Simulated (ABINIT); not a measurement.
# A GW run on Ga2O3 (R-3c) in ABINIT, with inputs changed, part 2 of 2

What do changed inputs do to GW on Ga2O3 (R-3c)?

ABINIT 10.8.3; PBE and many-body steps on it, plane waves. Known limits of the many-body steps: not at the basis limit; exchange with frozen shells missing; no spin-orbit coupling.

So far. Step 3 (Base): The gap on the mesh goes from 2.86 eV to 3.74 eV, a correction of +0.88 eV. Step 4 (No symmetry in the self-energy): Against G0W0 in ABINIT (4×4×4 mesh, 136 bands, screening to 108.8 eV, Godby-Needs plasmon pole), the gap moves by +0.000 eV.

## (6) Fewer bands in the self-energy

Level of this step: G0W0 on PBE, plane waves, norm-conserving pseudopotentials (ABINIT).

File run.abi:

```
acell 3*1.0 Angstrom
rprim 
  2.498699193881 1.442624652211 4.483549768500
  -2.498699193881 1.442624652211 4.483549768500
  0.000000000000 -2.885249304422 4.483549768500
ntypat 2
znucl 31 8
natom 10
typat 1 1 1 1 2 2 2 2 2 2
xred 
  0.855585580000 0.855585580000 0.855585580000
  0.644414420000 0.644414420000 0.644414420000
  0.144414420000 0.144414420000 0.144414420000
  0.355585580000 0.355585580000 0.355585580000
  0.750000000000 0.446832820000 0.053167180000
  0.446832820000 0.053167180000 0.750000000000
  0.053167180000 0.750000000000 0.446832820000
  0.250000000000 0.553167180000 0.946832820000
  0.946832820000 0.250000000000 0.553167180000
  0.553167180000 0.946832820000 0.250000000000
pp_dirpath "pseudos"
pseudos "Ga.upf, O.upf"
ecut 36
ngkpt 4 4 4
nshiftk 1
shiftk 0 0 0
kptopt 1
chksymbreak 0
istwfk *1
occopt 1
irdwfk 1
optdriver 4
nband 50
gwcalctyp 0
ecutsigx 36
symsigma 1
nkptgw 2
kptgw 
  0.2500000000 0.0000000000 0.0000000000
  0.0000000000 0.0000000000 0.0000000000
bdgw 
  43 46
  43 46
ecuteps 4
irdscr 1
ppmodel 1
indata_prefix "in"
outdata_prefix "out"
tmpdata_prefix "tmp"
```

Command:

```console
$ OMP_NUM_THREADS=1 mpirun -n 16 abinit run.abi > log
```

Output:

```text
.Version 10.8.3 of ABINIT. v10.8.2 released Aug 2026.

 Symmetries : space group R-3 c (#167); Bravais hR (rhombohedral)
[... echo of the input left out ...]
== DATASET  1 ==================================================================
-   mpi_nproc: 16, omp_nthreads: 1 (-1 if OMP is not activated)

--- !DatasetInfo
iteration_state: {dtset: 1, }
dimensions: {natom: 10, nkpt: 13, mband: 50, nsppol: 1, nspinor: 1, nspden: 1, mpw: 6773, }
cutoff_energies: {ecut:  36.0, pawecutdg:  -1.0, }
electrons: {nelect:   8.80000000E+01, charge:   0.00000000E+00, occopt:   1.00000000E+00, tsmear:   1.00000000E-02, }

 SIGMA: Calculation of the GW corrections

 Based on a program developped by R.W. Godby, V. Olevano, G. Onida, and L. Reining.
 Incorporated in ABINIT by V. Olevano, G.-M. Rignanese, and M. Torrent.
.Using double precision arithmetic ; gwpc =  8

[... cell and pseudopotentials left out ...]
--------------------------------------------------------------------------------

 ==== K-mesh for the wavefunctions ====
 Number of points in the irreducible wedge :    13
[... list of points left out ...]
 Together with 12 symmetry operations and time-reversal symmetry
 yields    64 points in the full Brillouin Zone.

 ==== Q-mesh for screening function ====
 Number of points in the irreducible wedge :    13
[... list of points left out ...]
 Together with 12 symmetry operations and time-reversal symmetry
 yields    64 points in the full Brillouin Zone.

 vcoul_init : cutoff-mode = AUXILIARY_FUNCTION
 q-points for optical limit:   1
     1)      0.000010    0.000020    0.000030
 setmesh: FFT mesh size selected  =    60x   60x   60
          total number of points  =       216000

 Number of electrons calculated from density =   88.0000; Expected =   88.0000
[...]
number of omega for Sigma on real axis              0
 max omega for Sigma on real axis  [eV]           0.00
 zcut for avoiding poles [eV]                     0.10

 EPSILON^-1 parameters (SCR file):
 dimension of the eps^-1 matrix on file            265
 dimension of the eps^-1 matrix used               265
 number of plane-waves for wavefunctions          6773
 number of bands                                   136
 number of q-points in IBZ                          13
 number of frequencies                               2
 number of real frequencies                          1
 number of imag frequencies                          1

 matrix elements of self-energy operator (all in [eV])

 Perturbative Calculation

--- !SelfEnergy_ee
iteration_state: {dtset: 1, }
kpoint     : [   0.250,    0.000,    0.000, ]
spin       : 1
KS_gap     :    4.421
QP_gap     :    6.179
Delta_QP_KS:    1.758
data: !SigmaeeData |
     Band     E0 <VxcDFT>   SigX SigC(E0)      Z dSigC/dE  Sig(E)    E-E0       E
       43   4.197 -20.450 -25.584   6.235   0.816  -0.225 -19.551   0.898   5.095
       44   4.345 -20.698 -25.756   6.250   0.817  -0.224 -19.724   0.974   5.319
       45   8.766 -17.110 -12.964  -0.975   0.862  -0.161 -14.378   2.732  11.498
[...]
--- !SelfEnergy_ee
iteration_state: {dtset: 1, }
kpoint     : [   0.000,    0.000,    0.000, ]
spin       : 1
KS_gap     :    3.068
QP_gap     :    4.427
Delta_QP_KS:    1.359
data: !SigmaeeData |
     Band     E0 <VxcDFT>   SigX SigC(E0)      Z dSigC/dE  Sig(E)    E-E0       E
[...]
45   7.205 -15.665 -11.708  -1.366   0.868  -0.152 -13.416   2.249   9.454
       46  11.055 -16.831 -11.575  -1.301   0.869  -0.150 -13.393   3.439  14.494

== END DATASET(S) ==============================================================
================================================================================

 -outvars: echo values of variables after computation  --------
           etotal      0.0000000000E+00
            nband          50
             nkpt          13
          spgroup         167
 [... the other variables as echoed above ...]

 Calculation completed.
```

Run time: 17 s. Hardware: 16 MPI ranks of Arm Neoverse N1, shared host; peak memory 5.8 GiB.

Numbers from this step:

- G0W0 gap on the points computed: 4.135 eV
- starting gap on the mesh: 2.860 eV
- k of the valence top: 0.25, 0, 0
- k of the conduction bottom: 0, 0, 0
- Z at the valence top: 0.817
- Z at the conduction bottom: 0.868
- least direct G0W0 gap on the computed points: 4.427 eV

## (7) Exchange cutoff

Edit run.abi of step 6 so:

```diff
@@ -32,5 +32,5 @@
 optdriver 4
-nband 50
+nband 136
 gwcalctyp 0
-ecutsigx 36
+ecutsigx 10.8
 symsigma 1
```

Output:

```text
.Version 10.8.3 of ABINIT. v10.8.2 released Aug 2026.

 Symmetries : space group R-3 c (#167); Bravais hR (rhombohedral)
[... echo of the input left out ...]
== DATASET  1 ==================================================================
-   mpi_nproc: 16, omp_nthreads: 1 (-1 if OMP is not activated)

--- !DatasetInfo
iteration_state: {dtset: 1, }
dimensions: {natom: 10, nkpt: 13, mband: 136, nsppol: 1, nspinor: 1, nspden: 1, mpw: 6773, }
cutoff_energies: {ecut:  36.0, pawecutdg:  -1.0, }
electrons: {nelect:   8.80000000E+01, charge:   0.00000000E+00, occopt:   1.00000000E+00, tsmear:   1.00000000E-02, }

 SIGMA: Calculation of the GW corrections

 Based on a program developped by R.W. Godby, V. Olevano, G. Onida, and L. Reining.
 Incorporated in ABINIT by V. Olevano, G.-M. Rignanese, and M. Torrent.
.Using double precision arithmetic ; gwpc =  8

[... cell and pseudopotentials left out ...]
--------------------------------------------------------------------------------

 ==== K-mesh for the wavefunctions ====
 Number of points in the irreducible wedge :    13
[... list of points left out ...]
 Together with 12 symmetry operations and time-reversal symmetry
 yields    64 points in the full Brillouin Zone.

 ==== Q-mesh for screening function ====
 Number of points in the irreducible wedge :    13
[... list of points left out ...]
 Together with 12 symmetry operations and time-reversal symmetry
 yields    64 points in the full Brillouin Zone.

 vcoul_init : cutoff-mode = AUXILIARY_FUNCTION
 q-points for optical limit:   1
     1)      0.000010    0.000020    0.000030
 setmesh: FFT mesh size selected  =    48x   48x   48
          total number of points  =       110592

 Number of electrons calculated from density =   88.0000; Expected =   88.0000
[...]
number of omega for Sigma on real axis              0
 max omega for Sigma on real axis  [eV]           0.00
 zcut for avoiding poles [eV]                     0.10

 EPSILON^-1 parameters (SCR file):
 dimension of the eps^-1 matrix on file            265
 dimension of the eps^-1 matrix used               265
 number of plane-waves for wavefunctions          6773
 number of bands                                   136
 number of q-points in IBZ                          13
 number of frequencies                               2
 number of real frequencies                          1
 number of imag frequencies                          1

 matrix elements of self-energy operator (all in [eV])

 Perturbative Calculation

--- !SelfEnergy_ee
iteration_state: {dtset: 1, }
kpoint     : [   0.250,    0.000,    0.000, ]
spin       : 1
KS_gap     :    4.421
QP_gap     :    5.433
Delta_QP_KS:    1.013
data: !SigmaeeData |
     Band     E0 <VxcDFT>   SigX SigC(E0)      Z dSigC/dE  Sig(E)    E-E0       E
       43   4.197 -20.450 -25.124   4.948   0.801  -0.249 -20.231   0.219   4.416
       44   4.345 -20.698 -25.273   4.955   0.801  -0.248 -20.393   0.305   4.650
       45   8.766 -17.110 -12.755  -2.774   0.834  -0.199 -15.792   1.318  10.084
[...]
--- !SelfEnergy_ee
iteration_state: {dtset: 1, }
kpoint     : [   0.000,    0.000,    0.000, ]
spin       : 1
KS_gap     :    3.068
QP_gap     :    3.756
Delta_QP_KS:    0.688
data: !SigmaeeData |
     Band     E0 <VxcDFT>   SigX SigC(E0)      Z dSigC/dE  Sig(E)    E-E0       E
[...]
45   7.205 -15.665 -11.605  -3.013   0.843  -0.186 -14.783   0.882   8.087
       46  11.055 -16.831 -11.340  -3.461   0.834  -0.199 -15.139   1.692  12.747

== END DATASET(S) ==============================================================
================================================================================

 -outvars: echo values of variables after computation  --------
           etotal      0.0000000000E+00
            nband         136
             nkpt          13
          spgroup         167
 [... the other variables as echoed above ...]

 Calculation completed.
```

It took 21 s on 16 MPI ranks; peak memory 4.5 GiB.

This step gave:

* G0W0 gap on the points computed: 3.437 eV
* starting gap on the mesh: 2.860 eV
* k of the valence top: 0.25, 0, 0
* k of the conduction bottom: 0, 0, 0
* Z at the valence top: 0.801
* Z at the conduction bottom: 0.843
* least direct G0W0 gap on the computed points: 3.756 eV

## (8) Contour deformation on a plasmon-pole file

Edit run.abi of step 7 so:

```diff
@@ -33,4 +33,4 @@
 nband 136
-gwcalctyp 0
-ecutsigx 10.8
+gwcalctyp 2
+ecutsigx 36
 symsigma 1
@@ -45,3 +45,2 @@
 irdscr 1
-ppmodel 1
 indata_prefix "in"
```

Output:

```text
.Version 10.8.3 of ABINIT. v10.8.2 released Aug 2026.

 Symmetries : space group R-3 c (#167); Bravais hR (rhombohedral)
================================================================================
 Values of the parameters that define the memory need of the present run
     intxc =       0    ionmov =       0      iscf =       7    lmnmax =       6
     lnmax =       6     mgfft =      60  mpssoang =       3    mqgrid =    3001
     natom =      10  nloc_mem =       1    nspden =       1   nspinor =       1
    nsppol =       1      nsym =      12    n1xccc =    2501    ntypat =       2
    occopt =       1   xclevel =       2
-    mband =         136        mffmem =           1         mkmem =           1
       mpw =        6773          nfft =      216000          nkpt =          13
================================================================================
  Rough estimation (10% accuracy) of disk space for files :
================================================================================

--------------------------------------------------------------------------------
------------- Echo of variables that govern the present computation ------------
--------------------------------------------------------------------------------
 -outvars: echo values of preprocessed input variables --------
            acell      1.8897261259E+00  1.8897261259E+00  1.8897261259E+00 Bohr

             bdgw          43      46      43      46
      chksymbreak           0
             ecut      3.60000000E+01 Hartree
          ecuteps      4.00000000E+00 Hartree
         ecutsigx      3.60000000E+01 Hartree
          ecutwfn      3.60000000E+01 Hartree
-          fftalg         312
        gwcalctyp           2
           irdscr           1
[...]
setmesh: FFT mesh size selected  =    60x   60x   60
          total number of points  =       216000

 Number of electrons calculated from density =   88.0000; Expected =   88.0000
 average of density, n =  0.134476
 r_s =    1.2108
 omega_plasma =   35.3735 [eV]

 === KS Band Gaps ===
  >>>> For spin  1
   Minimum direct gap =   3.0683 [eV], located at k-point      :   0.0000  0.0000  0.0000
   Fundamental gap    =   2.8600 [eV], Top of valence bands at :   0.2500  0.0000  0.0000
                                       Bottom of conduction at :   0.0000  0.0000  0.0000
 SIGMA fundamental parameters:
 CONTOUR DEFORMATION
 number of plane-waves for SigmaX                 6773
 number of plane-waves for SigmaC and W            265
 number of plane-waves for wavefunctions          6773
 number of bands                                   136
 number of independent spin polarizations            1
 number of spinorial components                      1
 number of k-points in IBZ                          13
 number of q-points in IBZ                          13
 number of symmetry operations                      12
 number of k-points in BZ                           64
 number of q-points in BZ                           64
 number of frequencies for dSigma/dE                 9
 frequency step for dSigma/dE [eV]                0.25
 number of omega for Sigma on real axis              0
 max omega for Sigma on real axis  [eV]           0.00
 zcut for avoiding poles [eV]                     0.10

 EPSILON^-1 parameters (SCR file):
 dimension of the eps^-1 matrix on file            265
 dimension of the eps^-1 matrix used               265
 number of plane-waves for wavefunctions          6773
 number of bands                                   136
 number of q-points in IBZ                          13
 number of frequencies                               2
 number of real frequencies                          1
 number of imag frequencies                          1

 matrix elements of self-energy operator (all in [eV])

 Perturbative Calculation

--- !ERROR
message: |
    Fatal error

--- !ERROR
message: |
    Fatal error

--- from the log ---
Fatal error
```

It took 11 s on 16 MPI ranks; peak memory 5.1 GiB.

The run stopped with an error after 11 s.

The fault put into this input: contour deformation on a plasmon-pole file.

## (9) Side by side

Times are wall times on 16 MPI ranks of Arm Neoverse N1, shared host, good to a factor of about two. A run's time includes the screening step that it read.

```
                           run   mesh  bands  screening cutoff (eV)  DFT gap (eV)  gap on the mesh (eV)  direct (eV)  ε∞ used    time
                          base  4×4×4    136                  108.8         2.860                 3.738        4.027     4.21  10 min
no symmetry in the self-energy  4×4×4    136                  108.8         2.860                 3.738        4.027     4.21  11 min
                 scissors in G  4×4×4    136                  108.8         2.860                 3.784        4.073     4.21  10 min
fewer bands in the self-energy  4×4×4     50                  108.8         2.860                 4.135        4.427     4.21  10 min
               exchange cutoff  4×4×4    136                  108.8         2.860                 3.437        3.756     4.21  10 min
```

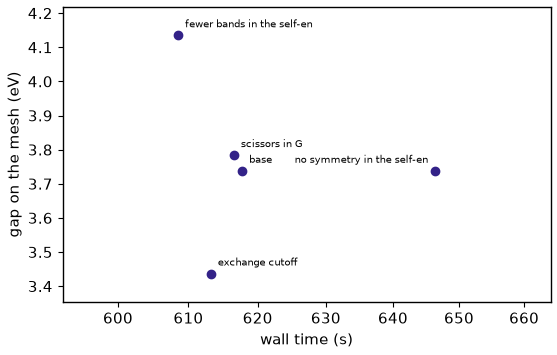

Result against wall time.

## (10) Results

| Quantity | Value |
| --- | --- |
| base | 3.738 eV |
| no symmetry in the self-energy | 3.738 eV |
| scissors in G | 3.784 eV |
| fewer bands in the self-energy | 4.135 eV |
| exchange cutoff | 3.437 eV |
| known limits | not at the basis limit; exchange with frozen shells missing; no spin-orbit coupling |

In words: No symmetry in the self-energy: no change against base (keys changed: symsigma). Scissors in G: +0.046 eV against base (keys changed: mbpt_sciss). Fewer bands in the self-energy: +0.397 eV against base (keys changed: nband). Exchange cutoff: −0.301 eV against base (keys changed: ecutsigx). Bands and cutoff are finite, so the gap is not at the basis limit. The miss can reach some tenths of an eV and take either sign; the mesh is an error of its own. In the G0W0 runs levels were corrected at 2 k points alone, so a gap called «on the mesh» is the least over those, and an edge elsewhere would be missed. The norm-conserving file of at least one element keeps a d shell over frozen s and p shells of the same row. Exchange with those shells is missing from the self-energy, an error of 0.3 to 0.9 eV in cases checked, whose sign depends on which edge lies on those atoms. The many-body steps are scalar-relativistic: spin-orbit coupling is not in them.

[Paths, hosts, dates, memory and timing lines, banners, echoed tables and standing remarks are left out of the program output.]

[Logs are printed without paths, hosts, clocks, repeated set-up lines and the standing remarks that a program may print on its own settings, such as how far it seeks lower states.]

[Runs of the session that timed out or met a known fault of the program may be left out.]

[Hosts, paths, dates, database ids (printed as entryN), source tags and the programs' standing remarks are cut or masked in the printed files.]

[G0W0 gaps are taken among the corrected bands and points alone; a level outside them can change the order at an edge.]

[Where the unnamed code stands beside ABINIT at settings called matched, ABINIT's density can come from a denser mesh and the files from another edition; pairs whose starting gaps differed by over 0.03 eV were left out, so agreement reads better than it is.]
